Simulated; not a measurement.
# Tm2Ta: from a guess to a relaxed structure, part 2 of 3

The task: take a trial cell of Tm2Ta to zero force and stress.

DFT PBE, scalar-relativistic, plane waves, PAW; 4f electrons in the core of a trivalent norm-conserving potential. Earlier steps stand in the parts before.

**3. A loose first relaxation**

Input file input.yaml:

```yaml
crystal:
  lattice:
    - [0.0, 3.91107723, 3.91107723]
    - [3.91107723, 0.0, 3.91107723]
    - [3.91107723, 3.91107723, 0.0]
  atoms:
    - { symbol: Tm, position: [0.625, 0.125, 0.625] }
    - { symbol: Tm, position: [0.625, 0.625, 0.125] }
    - { symbol: Tm, position: [0.125, 0.625, 0.625] }
    - { symbol: Tm, position: [0.625, 0.625, 0.625] }
    - { symbol: Ta, position: [0.25, 0.25, 0.25] }
    - { symbol: Ta, position: [0.0, 0.0, 0.0] }
basis:
  ecutwfc: 690
kpoints:
  mp_grid: { grid: [4, 4, 4] }
hamiltonian:
  xc: pbe
  pseudopotentials:
    kind: paw
    paw: { Tm: "pseudopotentials/pbe/nc/lanthanide_3plus/Tm.nc.paw" }
scf:
  occupations: { method: gaussian, width: 0.1 }
  lower_state_search: "off"
output:
  forces: true
  stress: true
  eigenvalues: true
relax:
  adjacent_minimum: "off"
  f_tol: 0.04
  max_steps: 70
  cell: { stress_tol: 0.4 }
```

Command:

```bash
$ dft run input.yaml --threads 1 --pin off --max-ram 2560MiB --backend cpu --events-out ev --progress --plain --runs-dir out
```

Log:

```text
Warning: RAYON_NUM_THREADS=1 ignored (pool sized by the plan → 1); use --threads N
Tm: read from a norm-conserving record beside PAW files; such a site has no one-centre terms, and under a hybrid no exact exchange with its core (scaled_semilocal), whatever hamiltonian.pseudopotentials.frozen_core_exchange says
Engine: dft, aarch64-unknown-linux-gnu
Pseudopotentials: kind: paw
Pseudopotential: Tm, nc, valence charge 11, recommended cutoff 680.284656 eV (normal), <dir>
Pseudopotential: Ta, paw, valence charge 13, recommended cutoff 420 eV (normal), Ta.paw
Functional definition: PBE
  parameter kappa = 0.804
  parameter beta = 0.06672455060314922
  exchange = pbe_x(kappa = kappa, mu = beta*pi^2/3)
  correlation = pbe_c(beta = beta)
Crystal: 6 atoms, lattice volume = 119.652 Å³
Basis set: ecut = 690 eV, 4957 PW (Γ), exchange–correlation on 96×96×96 points (8 copies of the dense FFT grid, shifted against one another)
Bands: 42, of which v1, the nominal top of the filled ones, is band 35 counted from 1 (34 counted from 0)
Symmetry: 48 space group operations
Space group: Fd-3m (ITA 227), of the structure as read, at distance tolerance 4.9e-5 Å
k-points: 8 of 64
Non-local potential: Tm, projectors of the file, l = 0: 2, l = 1: 2, l = 2: 2, l = 3: 1
Non-local potential: Ta, projectors of the file, l = 0: 3, l = 1: 2, l = 2: 2, l = 3: 1
PAW form: soft (Blöchl's): semilocal exchange-correlation on the pseudo side does not see the compensation charge
PAW one-centre angular grid: Ta, 590 points (default); XC on 64 Gauss nodes
Initial density: superposition of atomic densities (chi_scale 0.1, normalization cell, long waves kept (reshape's long-wave potential 0.00 eV rms))
Initial wavefunctions: pseudopotential atomic-orbital guess
Functional: x = pbe(κ = 0.804, μ = 0.2195149727645171), c = pbe(β = 0.06672455060314922)
SCF iter   1: F=—  HF=-24853.593793 eV  |F-HF|=—  |Δ(HF+E_count)|=         —  Δρ=8.57e-2  dr2=3.30e1  ethr=3.10e-3  ⟨swp⟩=6.2  Hψ=1365  notcnv=0
preconditioner: auto → Kerker (q_TF=auto, 2.495 Å⁻¹)  [metal: Δε(μ)=0.036 eV  Ē_g=2.972 eV  σ=0.100 eV  W_gap=0.19  n_scr=26 (ndim 8)  ℏωp=15.9 eV  f_vac=0.000  D(μ)=7.01/eV (n_scr^D=64)]
SCF iter   2: F=—  HF=-24849.162476 eV  |F-HF|=—  |Δ(HF+E_count)|=    4.43e0  Δρ=2.17e-2  dr2=6.77e-1  ethr=3.10e-3  ⟨swp⟩=4.6  Hψ=805  notcnv=0  defer=3
SCF iter   3: F=—  HF=-24849.116709 eV  |F-HF|=—  |Δ(HF+E_count)|=   4.58e-2  Δρ=1.18e-2  dr2=1.52e-1  ethr=9.67e-4  ⟨swp⟩=2.9  Hψ=468  notcnv=0  defer=6
SCF iter   4: F=—  HF=-24849.102760 eV  |F-HF|=—  |Δ(HF+E_count)|=   1.39e-2  Δρ=1.73e-3  dr2=4.52e-3  ethr=2.17e-4  ⟨swp⟩=2.0  Hψ=554  notcnv=0  defer=8
SCF iter   5: F=—  HF=-24849.102365 eV  |F-HF|=—  |Δ(HF+E_count)|=   3.94e-4  Δρ=5.39e-4  dr2=4.42e-4  ethr=6.45e-6  ⟨swp⟩=2.0  Hψ=380  notcnv=0  defer=8
SCF iter   6: F=—  HF=-24849.102327 eV  |F-HF|=—  |Δ(HF+E_count)|=   3.78e-5  Δρ=8.09e-5  dr2=1.48e-5  ethr=6.31e-7  ⟨swp⟩=2.0  Hψ=380  notcnv=0  defer=8
SCF iter   7: F=—  HF=-24849.102170 eV  |F-HF|=—  |Δ(HF+E_count)|=   1.58e-4  Δρ=1.97e-5  dr2=1.08e-6  ethr=2.12e-8  ⟨swp⟩=2.1  Hψ=424  notcnv=0  defer=9
SCF iter   8: F=-24849.102169 eV  HF=-24849.102169 eV  |F-HF|=6.12e-8  |Δ(HF+E_count)|=   2.38e-7  Δρ=5.24e-6  dr2=8.05e-8  ethr=1.43e-10  ⟨swp⟩=10.6  Hψ=1523  notcnv=0
SCF 1 converged in 8 iterations: F = -24849.102169 eV  dr2 = 8.05e-8
relax step   1: F+E_penalty+E_count = -24849.10216921 eV  Δ(F+E_penalty+E_count) = +0.000e0 eV  max|allowed force component| = 9.252e-18 eV/Å  Δτ_max = 0.0000 Å  P = +20.008 GPa  Ω = 119.652 Å³  (8 SCF iters, dr2 threshold 1.00e-7 eV, accepted)
Crystal: 6 atoms, lattice volume = 138.018 Å³
Basis set: ecut = 690 eV, 5769 PW (Γ), exchange–correlation on 96×96×96 points (8 copies of the dense FFT grid, shifted against one another)
Initial density: handed on by an earlier stage of this run
Initial wavefunctions: those handed on with the density
iter 1 solved again at ethr=1.53e-3 eV; its pass at ethr=3.10e-3 eV (dr2=1.07e0 eV) is discarded
SCF iter   1: F=—  HF=-24850.487440 eV  |F-HF|=—  |Δ(HF+E_count)|=         —  Δρ=1.38e-2  dr2=1.08e0  ethr=1.53e-3  ⟨swp⟩=1.0  Hψ=1882  notcnv=0
preconditioner: auto → Resta (q_TF=auto, 2.436 Å⁻¹)  ε∞=33.7  [insulator: Δε(μ)=0.131 eV  Ē_g=2.593 eV  σ=0.100 eV  W_gap=0.64  n_scr=26 (ndim 8)  ℏωp=14.8 eV  f_vac=0.000  D(μ)=5.18/eV (n_scr^D=50)  ε∞_Penn≈33.7]
SCF iter   2: F=—  HF=-24850.347228 eV  |F-HF|=—  |Δ(HF+E_count)|=   1.40e-1  Δρ=5.56e-3  dr2=1.59e-1  ethr=1.53e-3  ⟨swp⟩=2.1  Hψ=406  notcnv=0
preconditioner: auto → Kerker (q_TF=auto, 2.436 Å⁻¹)  [metal: Δε(μ)=0.085 eV  Ē_g=2.590 eV  σ=0.100 eV  W_gap=0.43  n_scr=26 (ndim 8)  ℏωp=14.8 eV  f_vac=0.000  D(μ)=5.60/eV (n_scr^D=58)]
SCF iter   3: F=—  HF=-24850.321710 eV  |F-HF|=—  |Δ(HF+E_count)|=   2.55e-2  Δρ=1.11e-3  dr2=2.39e-3  ethr=2.27e-4  ⟨swp⟩=2.0  Hψ=445  notcnv=0
SCF iter   4: F=—  HF=-24850.321356 eV  |F-HF|=—  |Δ(HF+E_count)|=   3.53e-4  Δρ=1.62e-4  dr2=2.46e-5  ethr=3.42e-6  ⟨swp⟩=2.2  Hψ=547  notcnv=0  defer=1
SCF iter   5: F=—  HF=-24850.321187 eV  |F-HF|=—  |Δ(HF+E_count)|=   1.69e-4  Δρ=2.40e-5  dr2=8.71e-7  ethr=3.52e-8  ⟨swp⟩=2.0  Hψ=601  notcnv=0  defer=1
SCF iter   6: F=-24850.321187 eV  HF=-24850.321187 eV  |F-HF|=4.87e-10  |Δ(HF+E_count)|=   3.47e-8  Δρ=3.68e-6  dr2=1.29e-8  ethr=8.57e-10  ⟨swp⟩=7.9  Hψ=1290  notcnv=0
SCF 2 converged in 6 iterations: F = -24850.321187 eV  dr2 = 1.29e-8
relax step   2: F+E_penalty+E_count = -24850.32118699 eV  Δ(F+E_penalty+E_count) = -1.219e0 eV  max|allowed force component| = 5.060e-18 eV/Å  Δτ_max = 0.0000 Å  P = +3.406 GPa  Ω = 138.018 Å³  energy of the carried Pulay correction = -3.677e-2 eV  (6 SCF iters, dr2 threshold 6.00e-7 eV, accepted)
Crystal: 6 atoms, lattice volume = 142.500 Å³
Basis set: ecut = 690 eV, 5961 PW (Γ), exchange–correlation on 96×96×96 points (8 copies of the dense FFT grid, shifted against one another)
iter 1 solved again at ethr=6.70e-5 eV; its pass at ethr=3.10e-3 eV (dr2=4.69e-2 eV) is discarded
SCF iter   1: F=—  HF=-24850.374647 eV  |F-HF|=—  |Δ(HF+E_count)|=         —  Δρ=2.84e-3  dr2=4.83e-2  ethr=6.70e-5  ⟨swp⟩=1.0  Hψ=1613  notcnv=0
preconditioner: auto → Kerker (q_TF=auto, 2.423 Å⁻¹)  [metal: Δε(μ)=0.046 eV  Ē_g=2.526 eV  σ=0.100 eV  W_gap=0.25  n_scr=26 (ndim 8)  ℏωp=14.6 eV  f_vac=0.000  D(μ)=5.84/eV (n_scr^D=58)]
SCF iter   2: F=—  HF=-24850.368719 eV  |F-HF|=—  |Δ(HF+E_count)|=   5.93e-3  Δρ=1.18e-3  dr2=7.66e-3  ethr=6.70e-5  ⟨swp⟩=1.8  Hψ=362  notcnv=0
SCF iter   3: F=—  HF=-24850.367592 eV  |F-HF|=—  |Δ(HF+E_count)|=   1.13e-3  Δρ=2.29e-4  dr2=9.37e-5  ethr=1.09e-5  ⟨swp⟩=1.9  Hψ=391  notcnv=0
SCF iter   4: F=—  HF=-24850.367409 eV  |F-HF|=—  |Δ(HF+E_count)|=   1.82e-4  Δρ=3.20e-5  dr2=1.65e-6  ethr=1.34e-7  ⟨swp⟩=2.2  Hψ=527  notcnv=0
iter 5 did not close the SCF: its close was put off for the readings that it lacked (scf_convergence_deferred on its scf_iter line)
SCF iter   5: F=-24850.367409 eV  HF=-24850.367409 eV  |F-HF|=7.83e-8  |Δ(HF+E_count)|=   3.15e-7  Δρ=7.41e-6  dr2=1.02e-7  ethr=2.35e-9  ⟨swp⟩=2.1  Hψ=619  notcnv=0
SCF iter   6: F=-24850.367409 eV  HF=-24850.367409 eV  |F-HF|=2.18e-11  |Δ(HF+E_count)|=   1.73e-8  Δρ=9.01e-7  dr2=6.98e-10  ethr=1.46e-10  ⟨swp⟩=4.4  Hψ=1343  notcnv=0
SCF 3 converged in 6 iterations: F = -24850.367409 eV  dr2 = 6.98e-10
relax step   3: F+E_penalty+E_count = -24850.36740910 eV  Δ(F+E_penalty+E_count) = -4.622e-2 eV  max|allowed force component| = 1.465e-17 eV/Å  Δτ_max = 0.0000 Å  P = +0.546 GPa  Ω = 142.500 Å³  energy of the carried Pulay correction = -4.496e-2 eV  (6 SCF iters, dr2 threshold 6.00e-7 eV, accepted)
[... 13 lines left out ...]
relax step   4: F+E_penalty+E_count = -24850.36738371 eV  Δ(F+E_penalty+E_count) = +2.539e-5 eV  max|allowed force component| = 2.043e-17 eV/Å  Δτ_max = 0.0000 Å  P = +0.021 GPa  Ω = 143.388 Å³  energy of the carried Pulay correction = -4.655e-2 eV  (6 SCF iters, dr2 threshold 6.00e-7 eV, accepted)
[... 12 lines left out ...]
relax step   5: F+E_penalty+E_count = -24850.47779375 eV  Δ(F+E_penalty+E_count) = -1.104e-1 eV  max|allowed force component| = 1.137e-17 eV/Å  Δτ_max = 0.0000 Å  P = +0.973 GPa  Ω = 143.388 Å³  stress off target by 9.73e-1 GPa  SCF on the basis re-selected at this cell (its energy is not comparable with the rows above)  (6 SCF iters)
[... 12 lines left out ...]
relax step   6: F+E_penalty+E_count = -24850.48028856 eV  Δ(F+E_penalty+E_count) = -2.495e-3 eV  max|allowed force component| = 1.388e-17 eV/Å  Δτ_max = 0.0000 Å  P = +0.104 GPa  Ω = 145.053 Å³  energy of the carried Pulay correction = -3.057e-3 eV  (6 SCF iters, dr2 threshold 6.00e-7 eV, accepted)
iter 1 solved again at ethr=7.09e-7 eV; its pass at ethr=3.10e-3 eV (dr2=4.96e-4 eV) is discarded
SCF iter   1: F=—  HF=-24850.483772 eV  |F-HF|=—  |Δ(HF+E_count)|=         —  Δρ=7.06e-5  dr2=3.17e-7  ethr=7.09e-7  ⟨swp⟩=3.1  Hψ=2129  notcnv=0
eigensolver tolerance schedule: the retry pair's looser diagonalisation over-reported the residual by 1563.33 of it (diagonalisation noise at 0.56 of the residual, at the tolerance the schedule requests for it); recorded, not acted on — ethr = c·dr2/N_el stays at c = 1.0e-1
preconditioner: auto → Kerker (q_TF=auto, 2.416 Å⁻¹)  [metal: Δε(μ)=0.066 eV  Ē_g=2.493 eV  σ=0.100 eV  W_gap=0.34  n_scr=26 (ndim 8)  ℏωp=14.5 eV  f_vac=0.000  D(μ)=6.25/eV (n_scr^D=58)]
SCF iter   2: F=—  HF=-24850.483685 eV  |F-HF|=—  |Δ(HF+E_count)|=   8.74e-5  Δρ=3.64e-5  dr2=8.62e-8  ethr=4.53e-10  ⟨swp⟩=3.0  Hψ=700  notcnv=0
iter 3 did not close the SCF: its close was put off for the readings that it lacked (scf_convergence_deferred on its scf_iter line)
SCF iter   3: F=-24850.483688 eV  HF=-24850.483688 eV  |F-HF|=1.82e-11  |Δ(HF+E_count)|=   3.45e-6  Δρ=6.18e-7  dr2=3.90e-10  ethr=1.23e-10  ⟨swp⟩=2.0  Hψ=588  notcnv=0
iter 4 did not close the SCF: its close was put off for the readings that it lacked (scf_convergence_deferred on its scf_iter line)
SCF iter   4: F=-24850.483688 eV  HF=-24850.483688 eV  |F-HF|=1.13e-10  |Δ(HF+E_count)|=  1.64e-10  Δρ=2.30e-7  dr2=3.56e-11  ethr=1.00e-12  ⟨swp⟩=2.0  Hψ=382  notcnv=0
iter 5 did not close the SCF: its close was put off for the readings that it lacked (scf_convergence_deferred on its scf_iter line)
SCF iter   5: F=-24850.483688 eV  HF=-24850.483688 eV  |F-HF|=7.28e-12  |Δ(HF+E_count)|=  1.13e-10  Δρ=3.06e-8  dr2=1.79e-12  ethr=1.00e-12  ⟨swp⟩=1.0  Hψ=336  notcnv=0
iter 6 did not close the SCF: its close was put off for the readings that it lacked (scf_convergence_deferred on its scf_iter line)
SCF iter   6: F=-24850.483688 eV  HF=-24850.483688 eV  |F-HF|=1.82e-11  |Δ(HF+E_count)|=  2.18e-11  Δρ=1.05e-8  dr2=1.80e-13  ethr=1.00e-12  ⟨swp⟩=1.0  Hψ=336  notcnv=0
SCF iter   7: F=-24850.483688 eV  HF=-24850.483688 eV  |F-HF|=0.00e0  |Δ(HF+E_count)|=  1.82e-11  Δρ=1.36e-9  dr2=2.65e-15  ethr=1.00e-12  ⟨swp⟩=1.0  Hψ=704  notcnv=0
SCF 7 converged in 7 iterations: F = -24850.483688 eV  dr2 = 2.65e-15
relax step   7: F+E_penalty+E_count = -24850.48368800 eV  Δ(F+E_penalty+E_count) = -3.399e-3 eV  max|allowed force component| = 3.007e-17 eV/Å  Δτ_max = 0.0000 Å  P = +0.112 GPa  Ω = 145.053 Å³  stress off target by 1.12e-1 GPa  SCF on the basis re-selected at this cell (its energy is not comparable with the rows above)  (7 SCF iters)
basis re-selected at this cell: Δ(F+E_penalty+E_count) = -3.399e-3 eV, ΔP = +0.008 GPa vs the last step (what re-selecting the basis moved, of the pressure what is left beyond the Pulay correction that the steps carried, after the strain that the cell walked since its last selection, with what the two solves' SCF thresholds leave and, on support functions, any second-order correction that the steps lacked; it is no measure of the basis error at this ecutwfc). This SCF's stress stands 1.12e-1 GPa from its target on what of the cell is left free (relax.cell.stress_tol is 4.00e-1 GPa) and its largest allowed force component is 3.01e-17 eV/Å (relax.f_tol is 4.00e-2 eV/Å): within both
SCF converged after 7 iterations
Free energy (F): -24850.483688 eV
Harris-Foulkes:  -24850.483688 eV  (|F-HF|=0.00e0)
Internal energy: -24850.452454 eV  (E = F + TS)
E sigma→0 (E₀):  -24850.468071 eV
Entropy (-TS):   -0.031234 eV (-5.206 meV/atom)
Fermi energy:    12.894726 eV
--- Per-component energies (eV) ---
  E_band       = -823.959380
  E_kinetic    = 1987.144091
  E_local      = -3571.685420  (includes V_loc(G=0)·N_el)
  E_nonlocal   = -45.692219
  E_hartree    = 1140.131794
  E_xc         = -1705.629027
  E_vxc        = -1252.005838  (∫ρ·V_xc dr)
  E_paw        = -16790.341456  (= ΣΔE_a)
  E_vpaw       = -221.983584  (= ΣTr[D̂ρ^β])
  E_aug_tail   = 0.000001  (compensation charges beyond the density's cutoff)
  E_ewald      = -5864.380217
  E_smearing   = -0.031234  (= −TS)
  E_closure    = -0.000000  (closes the sum)
  Σ components = -24850.483688   (vs F -24850.483688, Δ=0.00e0)
--- Forces (eV/Å), atoms counted from 1 ---
  atom   1  Tm     0.00000000    -0.00000000    -0.00000000
  atom   2  Tm     0.00000000    -0.00000000     0.00000000
  atom   3  Tm     0.00000000    -0.00000000    -0.00000000
  atom   4  Tm     0.00000000     0.00000000    -0.00000000
  atom   5  Ta     0.00000000    -0.00000000     0.00000000
  atom   6  Ta    -0.00000000    -0.00000000     0.00000000
  max |Σ_I F_I| component: 2.78e-17 eV/Å
--- Stress (GPa, compression-positive) ---
        0.112041       0.000000       0.000000
        0.000000       0.112041       0.000000
        0.000000       0.000000       0.112041
  P = ⅓ Tr σ = 0.1120 GPa (1.120 kbar)
--- Band table (eV; the first three rows and the last of 8) ---
  k-point 0: bands = ["-55.1902", "-55.1867", "-39.0195", "-38.8081", "-38.8081", "-38.8081", "-21.5922", "-21.5922", "-21.5922", "-21.5565", "-21.5565", "-21.5565", "-13.3736", "-12.3429", "-12.3429", "-12.3429", "-12.0113", "-12.0113", "-11.2749", "-11.2749", "-11.2749", "-11.1477", "-11.1477", "-11.1477", "6.7998", "9.6053", "10.9960", "10.9960", "10.9960", "11.7118", "11.7118", "11.7118", "12.5798", "12.5798", "13.1557", "13.1557", "13.1557", "13.2982", "13.2982", "14.8389", "14.8389", "14.8389"]
  k-point 1: bands = ["-55.1899", "-55.1871", "-38.9978", "-38.8307", "-38.8081", "-38.8081", "-21.5942", "-21.5942", "-21.5912", "-21.5570", "-21.5545", "-21.5545", "-13.2086", "-12.2942", "-12.2693", "-12.2693", "-11.9589", "-11.9589", "-11.4310", "-11.4007", "-11.4007", "-11.2747", "-11.1687", "-11.1687", "7.4220", "9.9367", "10.6524", "11.1235", "11.1235", "11.2624", "11.9816", "11.9816", "12.7032", "12.7032", "12.9234", "13.1481", "13.1481", "13.4336", "13.4336", "14.7612", "14.7612", "14.8712"]
  k-point 2: bands = ["-55.1893", "-55.1876", "-38.9675", "-38.8619", "-38.8081", "-38.8081", "-21.5961", "-21.5961", "-21.5891", "-21.5586", "-21.5527", "-21.5527", "-13.0125", "-12.2051", "-12.2051", "-12.0483", "-11.9409", "-11.7424", "-11.7424", "-11.6947", "-11.6947", "-11.2745", "-11.1759", "-11.1759", "8.9143", "8.9693", "10.0778", "11.2771", "11.2771", "11.8659", "12.4496", "12.4496", "12.5020", "12.5020", "13.2545", "13.2545", "13.6682", "13.6930", "13.6930", "14.0156", "14.1912", "14.1912"]
  k-point 7: bands = ["-55.1885", "-55.1885", "-38.9150", "-38.9150", "-38.8082", "-38.8082", "-21.5989", "-21.5989", "-21.5744", "-21.5744", "-21.5493", "-21.5493", "-12.5925", "-12.5925", "-12.0581", "-12.0581", "-11.8096", "-11.8096", "-11.7651", "-11.7651", "-11.4438", "-11.4438", "-11.3231", "-11.3231", "9.7349", "9.7349", "10.2148", "10.2148", "11.9463", "11.9463", "12.2085", "12.2085", "12.6416", "12.6416", "12.9899", "12.9899", "13.1430", "13.1430", "13.9132", "13.9132", "14.4556", "14.4556"]
--- Relaxed structure (5 steps of the walk, 5 accepted, 2 SCFs on fresh bases) ---
  F+E_penalty+E_count = -24850.48368800 eV   max|allowed force component| = 3.007e-17 eV/Å   (the final SCF, on the basis selected at the relaxed cell)
  cell:  # Å, volume = 145.0529 Å³
    - [-2.205338404307414e-34, 4.1702824554907405, 4.1702824554907405]
    - [4.1702824554907405, 2.3884326036177137e-35, 4.1702824554907405]
    - [4.1702824554907405, 4.1702824554907405, 2.2053407079876226e-34]
  atoms:
    - { symbol: Tm, position: [0.6249999999999999, 0.1250000000000001, 0.6249999999999999] }
    - { symbol: Tm, position: [0.6249999999999999, 0.6249999999999999, 0.1250000000000001] }
    - { symbol: Tm, position: [0.1250000000000001, 0.6249999999999999, 0.6249999999999999] }
    - { symbol: Tm, position: [0.6249999999999999, 0.6249999999999999, 0.6249999999999999] }
    - { symbol: Ta, position: [0.24999999999999997, 0.24999999999999997, 0.24999999999999997] }
    - { symbol: Ta, position: [2.0569325643464436e-35, -1.261329722949722e-35, -3.052972286790139e-36] }
```

Wall time 46 s (1 thread of Arm Neoverse V1, shared host); peak memory 0.51 GiB.

The steps of the relaxation:

| step | energy from step 1 (eV/cell) | largest force component (eV/Å) | pressure (GPa) | volume (Å³) |
| --- | --- | --- | --- | --- |
| 1 | 0.0000 | 0.0000 | 20.01 | 119.65 |
| 2 | -1.2190 | 0.0000 | 3.41 | 138.02 |
| 3 | -1.2652 | 0.0000 | 0.55 | 142.50 |
| 4 | -1.2652 | 0.0000 | 0.02 | 143.39 |
| 5 | -1.3756 | 0.0000 | 0.97 | 143.39 |
| 6 | -1.3781 | 0.0000 | 0.10 | 145.05 |
| 7 | -1.3815 | 0.0000 | 0.11 | 145.05 |

Step 1 is the start. Steps 5, 7 each repeat the geometry before them on a plane-wave basis chosen anew, so the energy can jump there without any move.

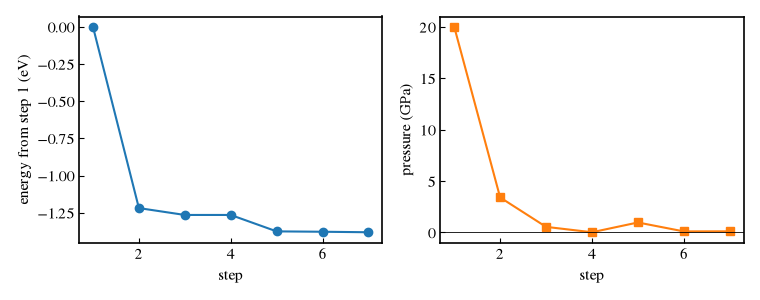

Energy and pressure along the relaxation.

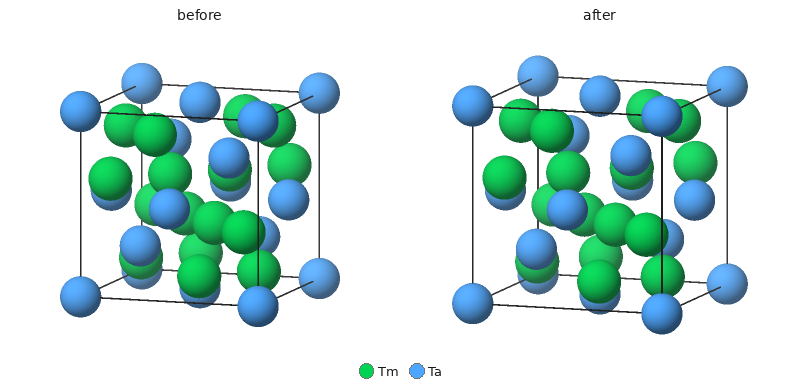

Before and after, at one scale.

Lengths and angles in the start's conventional setting:

|  | before | after | change |
| --- | --- | --- | --- |
| a (Å) | 7.822 | 8.341 | +6.6 % |
| b (Å) | 7.822 | 8.341 | +6.6 % |
| c (Å) | 7.822 | 8.341 | +6.6 % |
| volume (Å³/atom) | 19.94 | 24.18 | +21.2 % |
| shortest distance (Å) | 2.766 | 2.949 | +6.6 % |
| space group (0.01 Å) | Fd-3m | Fd-3m | same |

The run keeps the 48 symmetry operations of the start, so it could not have lowered the symmetry.

[end of part 2 of 3]
